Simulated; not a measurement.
# Structure of SiO₂

SiO₂ in the orthorhombic space group C222₁, a = 4.994 Å, b = 8.838 Å and c = 8.331 Å. The picture shows the structure after relaxing cell and atoms with PBEsol.

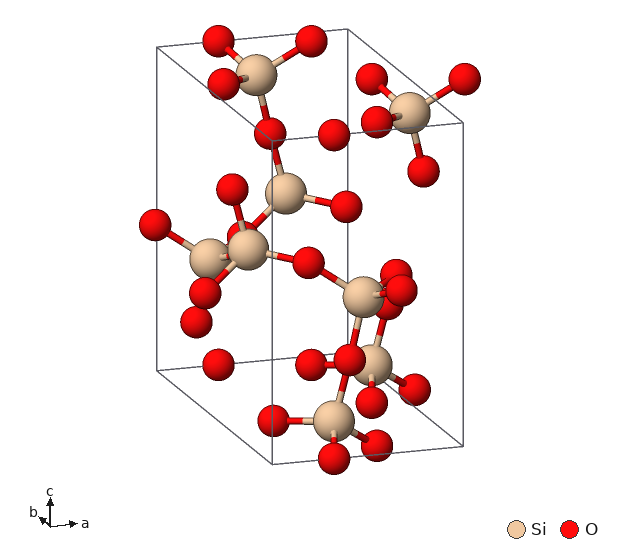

The frame is the conventional cell. Atoms beyond the cell are drawn where they complete the neighbours of those inside.

## Questions

1. How many O atoms surround each Si, and how are they arranged?
2. And seen from O: to which atoms is it bound?
3. Which formula do these two numbers give?

## Answers

1. Four O, at the corners of a tetrahedron, 1.61–1.62 Å away.
2. To two Si.
3. Each Si has 4 bonds to O and each O has 2 to Si, so there are 4/2 = 2 O for each Si: SiO₂.

SiO₂ normally takes another structure (P3₁21).

Measured cost: 3.4 min on 4 threads of Arm Neoverse V1, shared host (cell relaxation, PBEsol, SiO2, 12 atoms, k-mesh 4×4×4, cutoff 600 eV).
